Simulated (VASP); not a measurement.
C: single-point calculation

- system: C (4 atoms in the cell)
- method: Kohn-Sham DFT of a periodic cell, PBEsol, VASP PAW PBE potentials, recommended, no spin polarisation (VASP 6.6.1)

The structure derives from a Materials Project entry. It belongs to a series of runs on one base structure; here: the relaxed cell repeated 2 times.

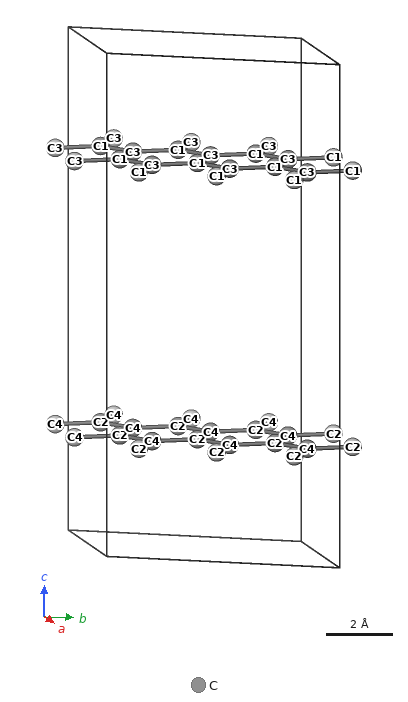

Figure 1. The input geometry (ball-and-stick view of the 2 × 3 repeat of the cell, with the vacuum cut short, seen slightly off an axis; neighbours outside the cell are drawn fainter; atoms are numbered from 1 in the order of the input). An atom can appear more than once, as a periodic image. Near neighbours in the periodic cell (some may lie outside the picture): C has 3 C at 1.42 Å.

INCAR
```
SYSTEM = C
  PREC = Accurate
  ENCUT = 520
  EDIFF = 1E-6
  ISMEAR = 0
  SIGMA = 0.15
  LREAL = .FALSE.
  LASPH = .TRUE.
  NELM = 100
  ALGO = Fast
  ISIF = 2
  LWAVE = .FALSE.
  LCHARG = .FALSE.
  GGA = PS
  NBANDS = 16
```

KPOINTS
```
regular mesh
0
G
  27 27 4
  0 0 0
```

POSCAR
```
C
1.0
   -2.4588140214      0.0000000000      0.0000000000
   -1.2294070107     -2.1293954057      0.0000000000
    0.0000000000      0.0000000000     17.0457628877
C
4
Direct
    0.3333333333      0.3333333333      0.0000000000
    0.3333333333      0.3333333333      0.5000000000
    0.6666666667      0.6666666667      0.0000000000
    0.6666666667      0.6666666667      0.5000000000
```

Run on 1 thread of Intel Xeon (Sapphire Rapids), 288 GiB of memory available, shared host.

Run as:
```bash
cat potpaw_PBE.64/C/POTCAR > POTCAR
mpirun -np 1 vasp_std > vasp.out
```

OSZICAR
```
N       E                     dE             d eps       ncg     rms          rms(c)
DAV:   1     0.757046762779E+02    0.75705E+02   -0.66744E+03  7224   0.810E+02
DAV:   2    -0.334720411054E+02   -0.10918E+03   -0.96811E+02 10352   0.185E+02
DAV:   3    -0.410194786704E+02   -0.75474E+01   -0.74735E+01  9360   0.504E+01
DAV:   4    -0.411416378568E+02   -0.12216E+00   -0.12205E+00  9264   0.784E+00
DAV:   5    -0.411447970921E+02   -0.31592E-02   -0.31575E-02  9544   0.118E+00    0.910E+00
RMM:   6    -0.392780222576E+02    0.18668E+01   -0.12777E+00  8690   0.637E+00    0.527E+00
RMM:   7    -0.385704268278E+02    0.70760E+00   -0.25463E+00  9408   0.914E+00    0.131E+00
RMM:   8    -0.385797688304E+02   -0.93420E-02   -0.15634E-01  8807   0.246E+00    0.990E-01
RMM:   9    -0.385623571827E+02    0.17412E-01   -0.32187E-02  9486   0.120E+00    0.298E-01
RMM:  10    -0.385639616870E+02   -0.16045E-02   -0.25363E-02  9428   0.936E-01    0.158E-01
RMM:  11    -0.385660130390E+02   -0.20514E-02   -0.45876E-03  9881   0.428E-01    0.162E-01
RMM:  12    -0.385669457732E+02   -0.93273E-03   -0.89231E-04  9543   0.193E-01    0.989E-03
RMM:  13    -0.385671061097E+02   -0.16034E-03   -0.17107E-04  9814   0.909E-02    0.211E-02
RMM:  14    -0.385671753324E+02   -0.69223E-04   -0.29337E-05 10262   0.396E-02    0.100E-02
RMM:  15    -0.385671754823E+02   -0.14994E-06   -0.53351E-06  9637   0.153E-02
   1 F= -.38567175E+02 E0= -.38566711E+02  d E =-.928708E-03
```

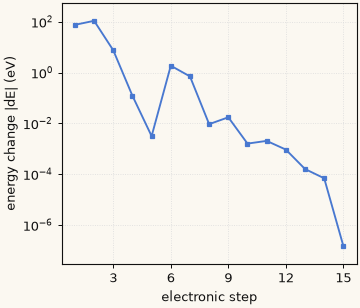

Figure 2. Convergence of the self-consistent field: energy change |dE| against the electronic step. It takes 15 electronic steps. The density is held fixed in the first few steps, and dE rises again when its update begins.

Parts of OUTCAR
```
SYSTEM = C
   PREC = Accurate
   ENCUT = 520
   EDIFF = 1E-6
   ISMEAR = 0
   LREAL = .FALSE.
   LASPH = .TRUE.
   NELM = 100
   ISIF = 2
   GGA = PS

 ion  position               nearest neighbor table
   1  0.333  0.333  0.000-   3 1.42   3 1.42   3 1.42
   2  0.333  0.333  0.500-   4 1.42   4 1.42   4 1.42
   3  0.667  0.667  0.000-   1 1.42   1 1.42   1 1.42
   4  0.667  0.667  0.500-   2 1.42   2 1.42   2 1.42

  LATTYP: Found a hexagonal cell.
 ALAT       =     2.4588140214
 C/A-ratio  =     6.9325141062

  Lattice vectors:

 A1 = (   1.2294070107,   2.1293954057,   0.0000000000)
 A2 = (  -2.4588140214,   0.0000000000,   0.0000000000)
 A3 = (   0.0000000000,   0.0000000000,  17.0457628877)

Analysis of symmetry for initial positions (statically):
=====================================================================
 Subroutine PRICEL returns following result:

  LATTYP: Found a hexagonal cell.
 ALAT       =     2.4588140214
 C/A-ratio  =     3.4662570531

  Lattice vectors:

 A1 = (   1.2294070107,   2.1293954057,   0.0000000000)
 A2 = (  -2.4588140214,   0.0000000000,   0.0000000000)
 A3 = (   0.0000000000,   0.0000000000,   8.5228814439)

   2 primitive cells build up your supercell.

 Routine SETGRP: Setting up the symmetry group for a
 hexagonal supercell.

 Subroutine GETGRP returns: Found 24 space group operations
 (whereof 24 operations were pure point group operations)
 out of a pool of 24 trial point group operations.

The static configuration has the point symmetry D_6h.

Analysis of symmetry for dynamics (positions and initial velocities):
=====================================================================
 Subroutine PRICEL returns following result:

  LATTYP: Found a hexagonal cell.
 ALAT       =     2.4588140214
 C/A-ratio  =     3.4662570531

  Lattice vectors:

 A1 = (   1.2294070107,   2.1293954057,   0.0000000000)
 A2 = (  -2.4588140214,   0.0000000000,   0.0000000000)
 A3 = (   0.0000000000,   0.0000000000,   8.5228814439)

   2 primitive cells build up your supercell.

 Routine SETGRP: Setting up the symmetry group for a
 hexagonal supercell.

 Subroutine GETGRP returns: Found 24 space group operations
 (whereof 24 operations were pure point group operations)
 out of a pool of 24 trial point group operations.

The dynamic configuration has the point symmetry D_6h.

 Subroutine INISYM returns: Found 24 space group operations
 (whereof 24 operations are pure point group operations),
 and found     2 'primitive' translations

----------------------------------------------------------------------------------------

                                     Primitive cell

  volume of cell :      44.6240

  direct lattice vectors                    reciprocal lattice vectors
     1.229407011  2.129395406  0.000000000     0.000000000  0.469616867  0.000000000
    -2.458814021  0.000000000  0.000000000    -0.406700137  0.234808434  0.000000000
     0.000000000  0.000000000  8.522881444     0.000000000  0.000000000  0.117331211

  length of vectors
     2.458814021  2.458814021  8.522881444     0.469616867  0.469616867  0.117331211

  position of ions in fractional coordinates (direct lattice)
     0.666666667  0.333333333  0.000000000
     0.333333333  0.666666667  0.000000000

  ion indices of the primitive-cell ions
   primitive index   ion index
                 1           1
                 2           3

----------------------------------------------------------------------------------------

 KPOINTS: regular mesh

Automatic generation of k-mesh.
 Grid dimensions read from file:
 generate k-points for:   27   27    4

 Generating k-lattice:

  Cartesian coordinates                     Fractional coordinates (reciprocal lattice)
    -0.015062968  0.008696609  0.000000000     0.037037037 -0.000000000  0.000000000
     0.000000000 -0.017393217  0.000000000     0.000000000  0.037037037  0.000000000
     0.000000000  0.000000000  0.014666401     0.000000000  0.000000000  0.250000000

  Length of vectors
     0.017393217  0.017393217  0.014666401

  Shift w.r.t. Gamma in fractional coordinates (k-lattice)
     0.000000000  0.000000000  0.000000000

 Subroutine IBZKPT returns following result:
 ===========================================

 Found    225 irreducible k-points:

 Following reciprocal coordinates:
            Coordinates               Weight
  0.000000  0.000000  0.000000      1.000000
  0.037037  0.000000  0.000000      6.000000
  0.074074  0.000000  0.000000      6.000000
  0.111111  0.000000  0.000000      6.000000
  0.148148  0.000000  0.000000      6.000000
  0.185185  0.000000  0.000000      6.000000
  0.222222  0.000000  0.000000      6.000000
  0.259259  0.000000  0.000000      6.000000
  0.296296  0.000000  0.000000      6.000000
  0.333333  0.000000  0.000000      6.000000
  0.370370  0.000000  0.000000      6.000000
  0.407407  0.000000  0.000000      6.000000
  0.444444  0.000000  0.000000      6.000000
  0.481481  0.000000  0.000000      6.000000
  0.074074  0.037037  0.000000      6.000000
  0.111111  0.037037  0.000000     12.000000
  0.148148  0.037037  0.000000     12.000000
  0.185185  0.037037  0.000000     12.000000
  0.222222  0.037037  0.000000     12.000000
  0.259259  0.037037  0.000000     12.000000
  0.296296  0.037037  0.000000     12.000000
  0.333333  0.037037  0.000000     12.000000
  0.370370  0.037037  0.000000     12.000000
  0.407407  0.037037  0.000000     12.000000
 [... further k-points ...]
   k-points           NKPTS =    225   k-points in BZ     NKDIM =    225   number of bands    NBANDS=     16
   number of dos      NEDOS =    301   number of ions     NIONS =      4
   total plane-waves  NPLWV =  41472
   dimension x,y,z NGX =    18 NGY =   18 NGZ =  128
   dimension x,y,z NGXF=    36 NGYF=   36 NGZF=  256
   ions per type =               4
   NGX,Y,Z   is equivalent  to a cutoff of  12.17, 12.17, 12.48 a.u.
   NGXF,Y,Z  is equivalent  to a cutoff of  24.34, 24.34, 24.97 a.u.
 SYSTEM =  C
   PREC   = accura    normal or accurate (medium, high low for compatibility)
   ISTART =      0    job   : 0-new  1-cont  2-samecut
   ICHARG =      2    charge: 1-file 2-atom 10-const
   ISPIN  =      1    spin polarized calculation?
   LNONCOLLINEAR =      F non collinear calculations
   LSORBIT =      F    spin-orbit coupling
   LASPH  =      T    aspherical Exc in radial PAW
   ENCUT  =  520.0 eV  38.22 Ry    6.18 a.u.   4.57  4.57 31.69*2*pi/ulx,y,z
   NELM   =    100;   NELMIN=  2; NELMDL= -5     # of ELM steps
   EDIFF  = 0.1E-05   stopping-criterion for ELM
   LREAL  =      F    real-space projection
   EDIFFG = 0.1E-04   stopping-criterion for IOM
   NSW    =      0    number of steps for IOM
   IBRION =     -1    ionic relax: 0-MD 1-quasi-New 2-CG
   NFREE  =      0    steps in history (QN), initial steepest desc. (CG)
   ISIF   =      2    stress and relaxation
   ISYM   =      2    0-nonsym 1-usesym 2-fastsym
   POTIM  = 0.5000    time-step for ionic-motion
   TEBEG  =    0.0;   TEEND  =   0.0 temperature during run
   PSTRESS=    0.0 pullay stress
   NELECT =      16.0000    total number of electrons
   NUPDOWN=      -1.0000    fix difference up-down
   EMIN   =  10.00;   EMAX   =-10.00  energy-range for DOS
   EFERMI =   0.00;   METHOD = LEGACY
   ISMEAR =     0;   SIGMA  =   0.15  broadening in eV -4-tet -1-fermi 0-gaus
   EFERMI_NEDOS =   21; number of points for ismear=-14 and -15
   IALGO  =     68    algorithm
   IMIX   =      4    mixing-type and parameters
     AMIX     =   0.40;   BMIX     =  1.00
     AMIX_MAG =   1.60;   BMIX_MAG =  1.00
  volume/ion in A,a.u.               =      22.31       150.57
  Fermi-wavevector in a.u.,A,eV,Ry     =   0.923100  1.744406 11.593706  0.852113
  Thomas-Fermi vector in A             =   2.048699
   LORBIT       =      0    0 simple, 1 ext, 2 COOP (PROOUT), +10 PAW based schemes
   GGA     = PS    functional components
   LHFCALC =     F    Hartree Fock is set to
   AEXX    =    0.0000 exact exchange contribution
   IVDW    =     0    specifies the selected vdW correction
   LEPSILON=     F    determine dielectric tensor
   LRPA    =     F    only Hartree local field effects (RPA)
 non-spin polarized calculation
 RMM-DIIS sequential band-by-band and
 Gauss-broadening in eV      SIGMA  =   0.15
  energy-cutoff  :      520.00
  volume of cell :       89.25
 maximum number of plane-waves:      2442
   NGX =  9   NGY =  9   NGZ = 63

 number of electron      15.9999994 magnetization

 Free energy of the ion-electron system (eV)
  ---------------------------------------------------
  ext. energy  EPLUGINS =         0.00000000
  ---------------------------------------------------
  free energy    TOTEN  =       -38.56717548 eV

  energy without entropy =      -38.56624677  energy(sigma->0) =      -38.56671113

 E-fermi :  -0.7578     XC(G=0):  -4.9854     alpha+bet : -4.4919

 val. band max:       -0.7577979925   @ k =  -0.3333   0.3333   0.2500
 cond. band min:      -0.7577717499   @ k =  -0.3333   0.3333   0.5000
 fundamental gap:      0.0000262426
 Fermi energy:        -0.7577745984

 k-point     1 :       0.0000    0.0000    0.0000
  band No.  band energies     occupation
      1     -20.3122      2.00000
      2     -20.3122      2.00000
      3      -8.4657      2.00000
      4      -8.4654      2.00000
      5      -3.7607      2.00000
      6      -3.7607      2.00000
      7      -3.7607      2.00000
      8      -3.7607      2.00000
      9       2.3455      0.00000
     10       3.0779      0.00000
     11       3.1466      0.00000
     12       4.7219      0.00000
     13       7.5818      0.00000
     14       7.5818      0.00000
     15       7.5819      0.00000
     16       7.5819      0.00000

 k-point     2 :       0.0370    0.0000    0.0000
  band No.  band energies     occupation
      1     -20.2796      2.00000
      2     -20.2795      2.00000
      3      -8.4266      2.00000
      4      -8.4262      2.00000
      5      -3.8952      2.00000
      6      -3.8952      2.00000
      7      -3.8328      2.00000
      8      -3.8328      2.00000
      9       2.3898      0.00000
     10       3.1212      0.00000
     11       3.1913      0.00000
     12       4.7653      0.00000
     13       7.5994      0.00000
     14       7.6012      0.00000
     15       7.7253      0.00000
     16       7.7253      0.00000

 k-point     3 :       0.0741    0.0000    0.0000
  band No.  band energies     occupation
      1     -20.1818      2.00000
      2     -20.1818      2.00000
      3      -8.3094      2.00000
      4      -8.3090      2.00000
      5      -4.2821      2.00000
      6      -4.2821      2.00000
      7      -4.0369      2.00000
      8      -4.0369      2.00000
      9       2.5228      0.00000
     10       3.2514      0.00000
     11       3.3253      0.00000
     12       4.8953      0.00000
     13       7.6350      0.00000
     14       7.6407      0.00000
     15       8.1425      0.00000
     16       8.1427      0.00000

 k-point     4 :       0.1111    0.0000    0.0000
  band No.  band energies     occupation
      1     -20.0191      2.00000
      2     -20.0191      2.00000
      3      -8.1147      2.00000
      4      -8.1143      2.00000
      5      -4.8797      2.00000
      6      -4.8797      2.00000
      7      -4.3423      2.00000
      8      -4.3423      2.00000
      9       2.7445      0.00000
     10       3.4685      0.00000
     11       3.5486      0.00000
     12       5.1114      0.00000
     13       7.6531      0.00000
     14       7.6613      0.00000
     15       8.8015      0.00000
     16       8.8037      0.00000

 k-point     5 :       0.1481    0.0000    0.0000
  band No.  band energies     occupation
      1     -19.7917      2.00000
      2     -19.7917      2.00000
      3      -7.8435      2.00000
      4      -7.8432      2.00000
      5      -5.6363      2.00000
      6      -5.6363      2.00000
      7      -4.7120      2.00000
      8      -4.7120      2.00000
      9       3.0548      0.00000
     10       3.7724      0.00000
     11       3.8606      0.00000
     12       5.4126      0.00000
     13       7.6254      0.00000
     14       7.6346      0.00000
     15       9.1237      0.00000
     16       9.1595      0.00000

 [... the levels of 18 k-points are left out ...]

 k-point    24 :       0.4074    0.0370    0.0000
  band No.  band energies     occupation
      1     -16.7764      2.00000
      2     -16.7763      2.00000
      3     -11.8018      2.00000
      4     -11.8018      2.00000
      5      -7.0033      2.00000
      6      -7.0033      2.00000
      7      -4.4457      2.00000
      8      -4.4455      2.00000
      9       2.6762      0.00000
     10       2.6770      0.00000
     11       6.9287      0.00000
     12       6.9463      0.00000
     13       7.2912      0.00000
     14       7.9101      0.00000
     15       8.0887      0.00000
     16       9.4579      0.00000

 [... further k-points ...]

------------------------ aborting loop because EDIFF is reached ----------------------------------------

  FORCE on cell =-STRESS in cart. coord.  units (eV):
  Direction    XX          YY          ZZ          XY          YZ          ZX
  --------------------------------------------------------------------------------------
  -------------------------------------------------------------------------------------
  Total        0.2276664      0.2276664     -0.0212095      0.0000000      0.0000000      0.0000000
  in kB        4.0870603      4.0870603     -0.3807516      0.0000000      0.0000000      0.0000000
  external PRESSURE =       2.5977897 kB  Pullay stress =       0.0000000 kB

 VOLUME and BASIS-vectors are now :
 -----------------------------------------------------------------------------
  energy-cutoff  :      520.00
  volume of cell :       89.25
      direct lattice vectors                 reciprocal lattice vectors
    -2.458814021  0.000000000  0.000000000    -0.406700137  0.234808434  0.000000000
    -1.229407011 -2.129395406  0.000000000     0.000000000 -0.469616867  0.000000000
     0.000000000  0.000000000 17.045762888     0.000000000  0.000000000  0.058665605

 POSITION                                       TOTAL-FORCE (eV/Angst)
 -----------------------------------------------------------------------------------
     -1.22941     -0.70980      0.00000        -0.000000      0.000000     -0.000000
     -1.22941     -0.70980      8.52288        -0.000000      0.000000     -0.000000
     -2.45881     -1.41960      0.00000         0.000000     -0.000000      0.000000
     -2.45881     -1.41960      8.52288         0.000000     -0.000000      0.000000
 -----------------------------------------------------------------------------------
    total drift:                               -0.000000     -0.000000     -0.000000

  FREE ENERGIE OF THE ION-ELECTRON SYSTEM (eV)
  ---------------------------------------------------
  free  energy   TOTEN  =       -38.5671754823 eV

  energy  without entropy=      -38.5662467745  energy(sigma->0) =      -38.56671113
```

CONTCAR
```
C
   1.00000000000000
    -2.4588140213999998    0.0000000000000000    0.0000000000000000
    -1.2294070106999999   -2.1293954057000000    0.0000000000000000
     0.0000000000000000    0.0000000000000000   17.0457628877000005
  C
     4
Direct
     0.3333333332999970    0.3333333332999970    0.0000000000000000
     0.3333333332999970    0.3333333332999970    0.5000000000000000
     0.6666666667000030    0.6666666667000030    0.0000000000000000
     0.6666666667000030    0.6666666667000030    0.5000000000000000

  0.00000000E+00  0.00000000E+00  0.00000000E+00
  0.00000000E+00  0.00000000E+00  0.00000000E+00
  0.00000000E+00  0.00000000E+00  0.00000000E+00
  0.00000000E+00  0.00000000E+00  0.00000000E+00
```

Key numbers

- outcome: converged
- space group (tolerance 0.01 Å): P6/mmm (191)
- electrons treated: 16
- free energy: −38.5672 eV
- gap on the k-point mesh: none (metallic)
- pressure: 0.26 GPa
- largest force (length of the vector): under 0.001 eV/Å
- wall time: 5.6 min
- peak memory: 0.35 GiB
